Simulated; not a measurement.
# What AlAu (Pm-3m) distorts into

Aim: this structure of AlAu (Pm-3m) is to be tested for unstable modes, and one is followed downhill.

Program: an electronic-structure code. Level of theory: DFT LDA, scalar-relativistic, plane waves, norm-conserving pseudopotentials. Results are calculated unless marked as measured.

### Step 1. Set-up

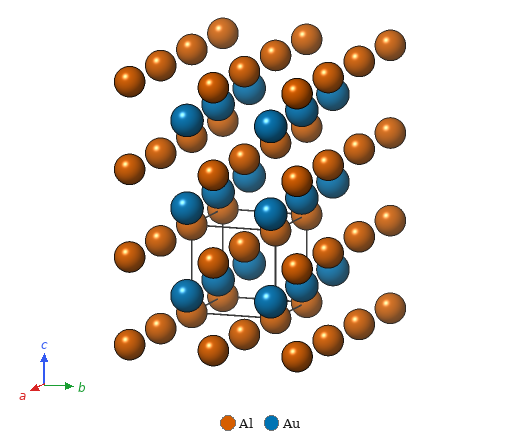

Start, viewed slightly off an axis; aluminium orange, gold blue. 3×2×3 cells are drawn. Some periodic images of atoms are drawn too.

### Step 2. Phonons on a q mesh

The cell comes from relaxations at this level that are not shown. Stability and thermal properties need the whole zone. Linear response on a 4×4×4 q mesh gives force constants as far as a supercell of that size would.

Input file input.yaml:

```yaml
crystal:
  lattice:
    - [3.1472634365, 0.0, 0.0]
    - [0.0, 3.1472634365, 0.0]
    - [0.0, 0.0, 3.1472634365]
  atoms:
    - { symbol: Al, position: [0.0, 0.0, 0.0] }
    - { symbol: Au, position: [0.5, 0.5, 0.5] }
kpoints:
  mp_grid: { grid: [12, 12, 12] }
hamiltonian:
  xc: lda
  pseudopotentials: { kind: nc }
scf:
  occupations: { method: methfessel_paxton, width: 0.15 }
output:
  eigenvalues: true
phonons:
  method: dfpt
  qmesh: [4, 4, 4]
  temperatures: { t_max: 1000, t_step: 50 }
  qpath:
    path:
      - [[0.0, 0.0, 0.0], [0.0, 0.5, 0.0], [0.5, 0.5, 0.0], [0.0, 0.0, 0.0], [0.5, 0.5, 0.5], [0.0, 0.5, 0.0]]
      - [[0.5, 0.5, 0.5], [0.5, 0.5, 0.0]]
    npoints: 10
```

Run with:

```sh
dft run input.yaml --threads 4 --pin off --max-ram 7168MiB --backend cpu --events-out ev --progress --plain --runs-dir out
```

The program printed:

```text
Engine: dft, aarch64-unknown-linux-gnu
Pseudopotentials: kind: nc
Pseudopotential: Al, nc, valence charge 3, recommended cutoff 598.650497 eV (normal), Al.nc.paw (PseudoDojo's, or run here from an input of PseudoDojo's: the run reads no file of this project's for it)
Pseudopotential: Au, nc, valence charge 19, recommended cutoff 1034.032677 eV (normal), Au.nc.paw (PseudoDojo's, or run here from an input of PseudoDojo's: the run reads no file of this project's for it)
Functional definition: SPW92
  exchange = slater_x
  correlation = pw_c
Crystal: 2 atoms, lattice volume = 31.174 Å³
Basis set: ecut = 1034.032677 eV, 2373 PW (Γ), exchange–correlation on 72×72×72 points (8 copies of the dense FFT grid, shifted against one another)
Bands: 15, of which v1, the nominal top of the filled ones, is band 11 counted from 1 (10 counted from 0)
Symmetry: 48 space group operations
k-points: 84 of 1728
Non-local potential: Al, projectors of the file, l = 0: 2, l = 1: 2, l = 2: 2
Non-local potential: Au, projectors of the file, l = 0: 2, l = 1: 2, l = 2: 2, l = 3: 1
Initial density: superposition of atomic densities (chi_scale 0.1, normalization cell, long waves kept (reshape's long-wave potential 0.00 eV rms))
Initial wavefunctions: pseudopotential atomic-orbital guess
Functional: x = slater, c = lda
SCF iter   1: F=—  HF=-4081.408588 eV  |F-HF|=—  |Δ(HF+E_count)|=         —  Δρ=1.17e-1  dr2=5.10e0  ethr=3.10e-3  ⟨swp⟩=7.2  Hψ=8164  notcnv=0
preconditioner: auto → none  [metal: Δε(μ)=0.020 eV  Ē_g=9.695 eV  σ=0.150 eV  W_gap=0.11  n_scr=6 (ndim 8)  ℏωp=24.9 eV  f_vac=0.000  D(μ)=0.73/eV (n_scr^D=6)  sad-step TF]
SCF iter   2: F=—  HF=-4080.165355 eV  |F-HF|=—  |Δ(HF+E_count)|=    1.24e0  S|Δr|=    0.00e0  Δρ=3.29e-2  dr2=2.96e-1  ethr=3.10e-3  ⟨swp⟩=4.3  Hψ=3469  notcnv=0  defer=7
SCF iter   3: F=—  HF=-4080.080702 eV  |F-HF|=—  |Δ(HF+E_count)|=   8.47e-2  S|Δr|=    0.00e0  Δρ=9.06e-3  dr2=1.83e-2  ethr=1.35e-3  ⟨swp⟩=2.0  Hψ=1956  notcnv=0  defer=7
SCF iter   4: F=—  HF=-4080.075352 eV  |F-HF|=—  |Δ(HF+E_count)|=   5.35e-3  S|Δr|=    0.00e0  Δρ=1.00e-3  dr2=1.37e-4  ethr=8.31e-5  ⟨swp⟩=2.1  Hψ=1877  notcnv=0  defer=6
SCF iter   5: F=—  HF=-4080.075340 eV  |F-HF|=—  |Δ(HF+E_count)|=   1.15e-5  S|Δr|=    0.00e0  Δρ=1.07e-4  dr2=2.81e-6  ethr=6.21e-7  ⟨swp⟩=2.3  Hψ=2413  notcnv=0  defer=6
SCF iter   6: F=—  HF=-4080.075339 eV  |F-HF|=—  |Δ(HF+E_count)|=   1.66e-6  S|Δr|=    0.00e0  Δρ=3.07e-5  dr2=1.32e-7  ethr=1.28e-8  ⟨swp⟩=2.5  Hψ=2010  notcnv=0  defer=6
SCF iter   7: F=—  HF=-4080.075339 eV  |F-HF|=—  |Δ(HF+E_count)|=   5.19e-7  S|Δr|=    0.00e0  Δρ=4.59e-6  dr2=6.95e-9  ethr=6.01e-10  ⟨swp⟩=2.1  Hψ=1889  notcnv=0  defer=6
SCF iter   8: F=—  HF=-4080.075339 eV  |F-HF|=—  |Δ(HF+E_count)|=   1.48e-9  S|Δr|=    0.00e0  Δρ=6.74e-7  dr2=1.65e-10  ethr=3.16e-11  ⟨swp⟩=2.2  Hψ=1924  notcnv=0  defer=6
SCF iter   9: F=-4080.075339 eV  HF=-4080.075339 eV  |F-HF|=1.82e-12  |Δ(HF+E_count)|=  2.68e-11  S|Δr|=    0.00e0  Δρ=4.65e-8  dr2=9.43e-13  ethr=1.00e-12  ⟨swp⟩=12.3  Hψ=9367  notcnv=0
SCF 1 converged in 9 iterations: F = -4080.075339 eV  dr2 = 9.43e-13
Initial density: read from a saved state, or passed on in memory by an earlier SCF of this step, an earlier step, the calling program or the single point that the run made first
iter 1 solved again at ethr=1.49e-7 eV; its pass at ethr=3.10e-3 eV (dr2=3.28e-5 eV) is discarded
SCF iter   1: F=—  HF=-4080.075340 eV  |F-HF|=—  |Δ(HF+E_count)|=         —  Δρ=2.21e-6  dr2=1.14e-9  ethr=1.49e-7  ⟨swp⟩=5.3  Hψ=13686  notcnv=0
eigensolver tolerance schedule: the retry pair's looser diagonalisation over-reported the residual by 28892.58 of it (diagonalisation noise at an unbounded share of the residual, at the tolerance the schedule requests for it); recorded, not acted on — ethr = c·dr2/N_el stays at c = 1.0e-1
preconditioner: auto → none  [metal: Δε(μ)=0.048 eV  Ē_g=10.587 eV  σ=0.150 eV  W_gap=0.27  n_scr=6 (ndim 8)  ℏωp=24.9 eV  f_vac=0.002  D(μ)=0.53/eV (n_scr^D=0)]
SCF iter   2: F=—  HF=-4080.075339 eV  |F-HF|=—  |Δ(HF+E_count)|=   5.73e-7  S|Δr|=    0.00e0  Δρ=2.63e-6  dr2=2.04e-9  ethr=5.17e-12  ⟨swp⟩=4.5  Hψ=3950  notcnv=0
SCF iter   3: F=—  HF=-4080.075339 eV  |F-HF|=—  |Δ(HF+E_count)|=  5.30e-10  S|Δr|=    0.00e0  Δρ=1.06e-6  dr2=2.65e-10  ethr=5.17e-12  ⟨swp⟩=2.2  Hψ=1911  notcnv=0
SCF iter   4: F=—  HF=-4080.075339 eV  |F-HF|=—  |Δ(HF+E_count)|=  5.32e-11  S|Δr|=    0.00e0  Δρ=7.23e-7  dr2=1.22e-10  ethr=1.20e-12  ⟨swp⟩=1.1  Hψ=1268  notcnv=0
SCF iter   5: F=—  HF=-4080.075339 eV  |F-HF|=—  |Δ(HF+E_count)|=  3.32e-11  S|Δr|=    0.00e0  Δρ=3.35e-7  dr2=2.55e-11  ethr=1.00e-12  ⟨swp⟩=1.1  Hψ=1267  notcnv=0
SCF iter   6: F=—  HF=-4080.075339 eV  |F-HF|=—  |Δ(HF+E_count)|=  9.09e-13  S|Δr|=    0.00e0  Δρ=3.22e-7  dr2=2.39e-11  ethr=1.00e-12  ⟨swp⟩=5.4  Hψ=4226  notcnv=0
SCF iter   7: F=-4080.075339 eV  HF=-4080.075339 eV  |F-HF|=5.46e-12  |Δ(HF+E_count)|=  6.82e-12  S|Δr|=    0.00e0  Δρ=1.62e-7  dr2=5.99e-12  ethr=1.00e-12  ⟨swp⟩=2.1  Hψ=3433  notcnv=0
SCF 2 converged in 7 iterations: F = -4080.075339 eV  dr2 = 5.99e-12
phonons: the bands overlap, so this run is a metal and interpolates without the dipole-dipole term. If the crystal is really an insulator or semiconductor, its LO-TO splitting is missing
NSCF: frozen V_eff on 84 k-points
WARN: eigensolver did not converge (k=79): 1 band(s) unlocked after 2 eigensolves, warm-restarted (20 sweeps on the last) at ethr=1.05e-12 eV (storage-precision floor; scheduled 1.00e-12 eV) (lowest unlocked band 14, counted from 0; max residual 1.59e-5 eV among the unlocked bands, 1.59e-5 eV over every band; other slots of this pass that fall short are told together in one closing line; warning suppressed until the next SCF loop or pass starts)
NSCF: frozen V_eff on 196 k-points
DFPT response loops at q = (0, 0, 0) (fractional): preconditioner auto → Kerker (q_TF=auto, 2.574 Å⁻¹) (partly filled bands, converged f_vac=0.002); β = 1.00, the filter's whole step (`scf.mixing.beta` (0.50) is not read by the response loops under this deck's `scf.mixing.preconditioner`; to damp them name `kerker` or `kerker_dos`, under which they read `scf.mixing.beta`, and type it under 1.00, their step now; both keys bind the ground state too); Broyden in place of MSR1
NSCF: frozen V_eff on 1176 k-points
DFPT response loops at q = (0, 0, 0.25) (fractional): mixed as the last ones told, above
NSCF: frozen V_eff on 686 k-points
DFPT response loops at q = (0, 0, -0.5) (fractional): mixed as the last ones told, above
NSCF: frozen V_eff on 2016 k-points
DFPT response loops at q = (0, 0.25, 0.25) (fractional): mixed as the last ones told, above
NSCF: frozen V_eff on 1176 k-points
DFPT response loops at q = (0, 0.25, -0.5) (fractional): mixed as the last ones told, above
NSCF: frozen V_eff on 686 k-points
DFPT response loops at q = (0, -0.5, -0.5) (fractional): mixed as the last ones told, above
NSCF: frozen V_eff on 1872 k-points
DFPT response loops at q = (0.25, 0.25, 0.25) (fractional): mixed as the last ones told, above
NSCF: frozen V_eff on 2016 k-points
DFPT response loops at q = (0.25, 0.25, -0.5) (fractional): mixed as the last ones told, above
NSCF: frozen V_eff on 1176 k-points
DFPT response loops at q = (0.25, -0.5, -0.5) (fractional): mixed as the last ones told, above
NSCF: frozen V_eff on 392 k-points
DFPT response loops at q = (-0.5, -0.5, -0.5) (fractional): mixed as the last ones told, above
SCF converged after 9 iterations
Stability not checked: this state was not tested for a lower state beside it, because cold or Methfessel-Paxton smearing, or corrected tetrahedra, fill the levels in a way that the test cannot read (fill_not_monotonic; see scf.lower_state_search)
Free energy (F): -4080.075339 eV
Harris-Foulkes:  -4080.075339 eV  (|F-HF|=1.82e-12)
Internal energy: -4080.075713 eV  (E = F + TS)
E sigma→0 (E₀):  -4080.075433 eV
Entropy (-TS):   0.000373 eV (0.187 meV/atom)
Fermi energy:    16.453250 eV
--- Per-component energies (eV) ---
  E_band       = -284.917030
  E_kinetic    = 1178.123032
  E_local      = -3013.042564  (includes V_loc(G=0)·N_el)
  E_nonlocal   = 72.992884
  E_hartree    = 1007.955714
  E_xc         = -715.396331
  E_vxc        = -538.901860  (∫ρ·V_xc dr)
  E_ewald      = -2610.708446
  E_smearing   = 0.000373  (= −TS)
  E_closure    = -0.000000  (closes the sum)
  Σ components = -4080.075339   (vs F -4080.075339, Δ=0.00e0)
--- Band table (eV; the first three rows and the last of 84) ---
  k-point 0: bands = [... 7 lower, 11.4687, 11.4687, 11.4687, 19.2442, 19.2442, 19.2442, 23.6888, 24.0568]
  k-point 1: bands = [... 7 lower, 11.3881, 11.3881, 11.4773, 18.3772, 19.4344, 19.4344, 23.8890, 23.9096]
  k-point 2: bands = [... 7 lower, 11.1806, 11.1806, 11.5010, 16.7787, 19.9707, 19.9707, 23.5207, 24.0655]
  k-point 83: bands = [... 7 lower, 12.4781, 12.4781, 16.0712, 17.1571, 17.1571, 17.1571, 18.7690, 20.3177]
--- Phonons (Γ-DFPT): 2 representative perturbations + reference (Σ response iterations 5) ---
  ASR residual: 2.231e-5 → 0.000e0 eV/Å²; symmetrization residual: 1.027e-5 eV/Å²
  ASR residual per site (eV/Å²): 7.48e-6 2.23e-5
  Γ frequencies (cm⁻¹): 0.00 0.00 0.00 159.48 159.48 159.48
--- Phonons (arbitrary-q DFPT): 10 irreducible q on the 4×4×4 mesh ---
  q = [0.0000, 0.0000, 0.0000] (star 1, of the zone-centre solve; hermiticity 9.25e-6, symmetrization 1.96e-14): -0.00 0.00 0.00 159.48 159.48 159.48
  q = [0.0000, 0.0000, 0.2500] (star 6, 4 solved perturbations in 1848 linear systems a pass and spin channel, the states on 588 of 1728 k-point pairs; hermiticity 3.13e-7, symmetrization 1.04e-12, the responses' own estimated error 1.2e-4 eV/Å²): 20.34 20.34 68.10 175.96 175.96 231.95
  q = [0.0000, 0.0000, -0.5000] (star 3, 4 solved perturbations in 1078 linear systems a pass and spin channel, the states on 343 of 1728 k-point pairs; hermiticity 1.73e-13, symmetrization 7.74e-13, the responses' own estimated error 1.4e-4 eV/Å²): 30.39 30.39 86.21 183.95 183.95 286.80
  q = [0.0000, 0.2500, 0.2500] (star 12, 4 solved perturbations in 3108 linear systems a pass and spin channel, the states on 1008 of 1728 k-point pairs; hermiticity 1.70e-6, symmetrization 2.94e-14, the responses' own estimated error 9.7e-5 eV/Å²): -5.99 20.84 70.78 177.84 209.84 249.22
  q = [0.0000, 0.2500, -0.5000] (star 12, 6 solved perturbations on 588 of 1728 k-point pairs; hermiticity 1.91e-6, symmetrization 8.23e-14, the responses' own estimated error 1.1e-4 eV/Å²): 18.02 51.26 53.94 177.62 221.26 266.50
  q = [0.0000, -0.5000, -0.5000] (star 3, 4 solved perturbations in 1078 linear systems a pass and spin channel, the states on 343 of 1728 k-point pairs; hermiticity 1.20e-5, symmetrization 1.91e-13, the responses' own estimated error 9.2e-5 eV/Å²): -46.70 -46.70 -42.15 168.31 243.31 243.31
  q = [0.2500, 0.2500, 0.2500] (star 8, 2 solved perturbations on 936 of 1728 k-point pairs; hermiticity 2.72e-6, symmetrization 8.75e-13, the responses' own estimated error 8.6e-5 eV/Å²): 40.52 40.52 52.19 208.18 208.18 240.13
  q = [0.2500, 0.2500, -0.5000] (star 12, 4 solved perturbations in 3108 linear systems a pass and spin channel, the states on 1008 of 1728 k-point pairs; hermiticity 5.71e-6, symmetrization 4.23e-13, the responses' own estimated error 9.3e-5 eV/Å²): 33.51 37.68 54.17 206.80 214.36 249.74
  q = [0.2500, -0.5000, -0.5000] (star 6, 4 solved perturbations in 1848 linear systems a pass and spin channel, the states on 588 of 1728 k-point pairs; hermiticity 4.40e-6, symmetrization 3.79e-13, the responses' own estimated error 9.0e-5 eV/Å²): 30.86 30.86 57.35 201.42 235.17 235.17
  q = [-0.5000, -0.5000, -0.5000] (star 1, 2 solved perturbations on 196 of 1728 k-point pairs; hermiticity 7.53e-13, symmetrization 1.75e-13, the responses' own estimated error 7.8e-5 eV/Å²): 66.30 66.30 66.30 218.87 218.87 218.87
  sum rule: each row above includes the acoustic sum rule's correction from the zone centre's row sums; it moved no ω² by more than (0.27 cm⁻¹)²
  mesh force constants: q→R imaginary residual 4.54e-18; ASR residual 2.231e-5 → 0.000e0 eV/Å²; symmetrization residual 4.441e-15 eV/Å²
  interpolated dispersion: 62 rows × 6 modes
  density of states and harmonic sums: on the 20×20×20 q-mesh, interpolated from the force constants of a 4×4×4 supercell (no non-analytic term)
  largest difference from the sums on the solved wave vectors: F 3.96e-2 eV, S 4.79e-5 and C_V 8.80e-6 eV/K
  zero-point energy: 0.047117 eV/cell   skipped modes (ω ≤ 0): 104, of them read as no rigid motion or as one in doubt: 101 (2.791e-1 modes/cell left out, lowest -46.70 cm⁻¹)   left out of the sums: 4.66e-2 of the cell's modes: C_V's classical limit lies that fraction below 3 k_B per atom; for a crystal, a wire or a layer, F and S can be off by more, and a phonons.interpolated_qmesh denser along its periods is the remedy for the sampling
```

The job ended after 7.3 min (4 threads of Arm Neoverse V1, shared host; peak memory 3.3 GiB).

In the SCF lines HF is the Harris–Foulkes energy and dr2 the Hartree energy of the density residual, in eV; the loop may stop once dr2 is under the threshold and the program's other checks hold. Hψ counts applications of the Hamiltonian.

Numbers from this step:

```
volume per atom                                         : 15.59 Å³
gap on the k-mesh                                       : 0 eV
sum-rule residual before enforcement                    : 2.23e-5 eV/Å²
lowest frequency on the path                            : -46.70 cm⁻¹
point group                                             : m-3m
highest frequency on the path or at a solved wavevector : 286.8 cm⁻¹
highest optical mode at the zone centre (no LO-TO term) : 159.5 cm⁻¹
lowest optical zone-centre mode                         : 159.5 cm⁻¹
lowest mode on the q mesh (acoustic modes at Γ apart)   : -46.7 cm⁻¹
```

Frequencies (cm⁻¹) solved at each irreducible wavevector; negative means imaginary. Frequencies by wavevector, by row:

| q in reciprocal lattice units | star | mode 1 | mode 2 | mode 3 | mode 4 | mode 5 | mode 6 |
| --- | --- | --- | --- | --- | --- | --- | --- |
| 0 0 0 | 1 | 0 | 0 | 0 | 159.5 | 159.5 | 159.5 |
| 0 0 0.25 | 6 | 20.3 | 20.3 | 68.1 | 176 | 176 | 231.9 |
| 0 0 -0.5 | 3 | 30.4 | 30.4 | 86.2 | 183.9 | 183.9 | 286.8 |
| 0 0.25 0.25 | 12 | -6 | 20.8 | 70.8 | 177.8 | 209.8 | 249.2 |
| 0 0.25 -0.5 | 12 | 18 | 51.3 | 53.9 | 177.6 | 221.3 | 266.5 |
| 0 -0.5 -0.5 | 3 | -46.7 | -46.7 | -42.1 | 168.3 | 243.3 | 243.3 |
| 0.25 0.25 0.25 | 8 | 40.5 | 40.5 | 52.2 | 208.2 | 208.2 | 240.1 |
| 0.25 0.25 -0.5 | 12 | 33.5 | 37.7 | 54.2 | 206.8 | 214.4 | 249.7 |
| 0.25 -0.5 -0.5 | 6 | 30.9 | 30.9 | 57.4 | 201.4 | 235.2 | 235.2 |
| -0.5 -0.5 -0.5 | 1 | 66.3 | 66.3 | 66.3 | 218.9 | 218.9 | 218.9 |

Interpolated from a 4×4×4 q mesh. The phonon branches at the labelled points (cm⁻¹):

| point | branch 1 | branch 2 | branch 3 | branch 4 | branch 5 | branch 6 |
| --- | --- | --- | --- | --- | --- | --- |
| Γ | 0 | 0 | 0 | 160 | 160 | 160 |
| X | 30 | 30 | 86 | 184 | 184 | 287 |
| M | -47 | -47 | -42 | 168 | 243 | 243 |
| Γ | 0 | 0 | 0 | 160 | 160 | 160 |
| R | 66 | 66 | 66 | 219 | 219 | 219 |
| X | 30 | 30 | 86 | 184 | 184 | 287 |
| jump to R | 66 | 66 | 66 | 219 | 219 | 219 |
| M | -47 | -47 | -42 | 168 | 243 | 243 |

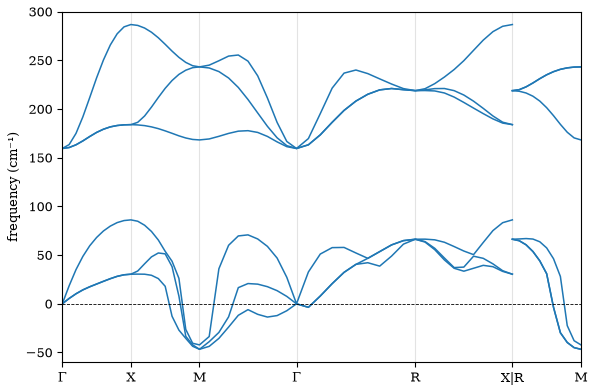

Phonon branches along the path.

Symmetry leaves 10 wavevectors to solve. The lowest mode among them, the acoustic zeros apart, lies at q = (0, -0.5, -0.5) and is imaginary, 46.7i cm⁻¹, so the energy falls along it.

### Step 3. The mode frozen in, largest atomic shift 0 Å

The mode followed lies at q = (0, -0.5, -0.5) with frequency 46.7i cm⁻¹ and is 2-fold degenerate, the softest among the wavevectors solved. At small amplitude the distorted cell has space group no. 65 by a symmetry search on the positions. The undistorted cell that holds it gives the zero of energy on the same k mesh.

System of this step: AlAu. The structure is cubic, space group Pm-3m (No. 221). The conventional cell has a = 3.147 Å, b = 3.147 Å, c = 3.147 Å, α = 90.00°, β = 90.00°, γ = 90.00°. Al has 8 Au at 2.73 Å nearest. Au has 8 Al at 2.73 Å nearest. Farther neighbours are not listed.

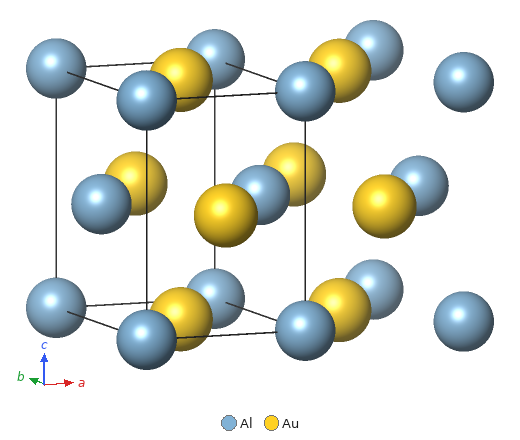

The cell of this step (aluminium light blue, gold yellow). 2×1×1 cells are drawn. Some periodic images of atoms are drawn too.

input.yaml, the sections that differ from step 2:

```yaml
crystal:
  lattice:
    - [-3.1472634365, 0.0, 0.0]
    - [0.0, -3.1472634365, -3.1472634365]
    - [0.0, -3.1472634365, 3.1472634365]
  atoms:
    - { symbol: Al, position: [0.0, 1.0, 0.0] }
    - { symbol: Al, position: [0.0, 0.5, 0.5] }
    - { symbol: Au, position: [0.5, 0.0, 0.5] }
    - { symbol: Au, position: [0.5, 0.5, 0.0] }
kpoints:
  mp_grid: { grid: [12, 10, 10] }
output:
  forces: true
  stress: true
  eigenvalues: true
# hamiltonian, scf: as in step 2
# phonons: removed
```

The program printed:

```text
[...]
Crystal: 4 atoms, lattice volume = 62.349 Å³
Basis set: ecut = 1034.032677 eV, 4733 PW (Γ)
Bands: 27, of which v1, the nominal top of the filled ones, is band 22 counted from 1 (21 counted from 0)
Symmetry: 32 space group operations
[...]
k-points: 147 of 1200
[...]
k-point 0: bands = [... 18 lower, 12.4205, 12.6190, 12.6190, 15.1376, 17.4512, 19.2454, 19.2454, 19.2455, ... 1 higher]
  k-point 1: bands = [... 18 lower, 11.9236, 12.1735, 13.1612, 15.5323, 17.7049, 18.9153, 19.0041, 19.3836, ... 1 higher]
  k-point 2: bands = [... 18 lower, 11.3899, 11.4364, 13.8316, 16.0300, 18.2378, 18.4104, 18.5817, 19.7850, ... 1 higher]
  k-point 146: bands = [... 18 lower, 12.6185, 12.6185, 12.6191, 12.6191, 15.1374, 15.1374, 17.4505, 17.4505, ... 1 higher]
[key lines of the parts left out:]
SCF converged after 7 iterations
Free energy (F): -8160.146797 eV
Fermi energy:    16.482014 eV
P = ⅓ Tr σ = 0.1892 GPa (1.892 kbar)
```

It took 11 s on 4 threads; peak memory 0.8 GiB.

This step gave:

```
pressure                         : 0.1892 GPa
energy from the undistorted cell : 0 meV/atom
```

The run ends at a pressure of 0.19 GPa.

### Step 4. The mode frozen in, largest atomic shift 0.14 Å

The atoms are moved along the unstable eigenvector, the largest shift by 0.14 Å, with the cell fixed.

input.yaml, the sections that differ from step 3:

```yaml
crystal:
  lattice:
    - [-3.1472634365, 0.0, 0.0]
    - [0.0, -3.1472634365, -3.1472634365]
    - [0.0, -3.1472634365, 3.1472634365]
  atoms:
    - { symbol: Al, position: [0.0, 1.0222415446, -0.0222415446] }
    - { symbol: Al, position: [0.0, 0.4777584554, 0.5222415446] }
    - { symbol: Au, position: [0.5, -0.0222004987, 0.4777995013] }
    - { symbol: Au, position: [0.5, 0.5222004987, 0.0222004987] }
# kpoints, hamiltonian, scf, output: as in step 3
```

The program printed:

```text
[...]
Crystal: 4 atoms, lattice volume = 62.349 Å³
Basis set: ecut = 1034.032677 eV, 4733 PW (Γ)
Bands: 27, of which v1, the nominal top of the filled ones, is band 22 counted from 1 (21 counted from 0)
Symmetry: 8 space group operations
[...]
k-points: 217 of 1200
[...]
k-point 0: bands = [... 18 lower, 12.3271, 12.5412, 12.9213, 15.0351, 17.3162, 19.2415, 19.3306, 19.6464, ... 1 higher]
  k-point 1: bands = [... 18 lower, 11.9063, 12.3339, 13.1663, 15.4358, 17.5705, 19.0372, 19.3329, 19.3795, ... 1 higher]
  k-point 2: bands = [... 18 lower, 11.4527, 11.7819, 13.7686, 15.9010, 18.2488, 18.5913, 18.6944, 19.7804, ... 1 higher]
  k-point 216: bands = [... 18 lower, 12.5669, 12.6608, 12.8641, 12.8729, 15.1007, 15.1293, 17.2264, 17.4509, ... 1 higher]
[key lines of the parts left out:]
SCF converged after 7 iterations
Free energy (F): -8160.158481 eV
Fermi energy:    16.409881 eV
P = ⅓ Tr σ = 0.1954 GPa (1.954 kbar)
```

Wall time 18 s (4 threads); peak memory 1 GiB.

Numbers from this step:

```yaml
pressure: 0.1954 GPa
energy_from_the_undistorted_cell: -3.001 meV/atom
```

The energy, extrapolated to zero smearing, is -3.00 meV/atom against the undistorted cell.

The run ends at a pressure of 0.20 GPa, with forces up to 0.043 eV/Å.

(Continued in part 2 of 3.)

[Logs are printed without paths, hosts, clocks, repeated set-up lines and the standing remarks that a program may print on its own settings, such as how far it seeks lower states.]

[Hosts, paths, dates, database ids (printed as entryN), source tags and the programs' standing remarks are cut or masked in the printed files.]
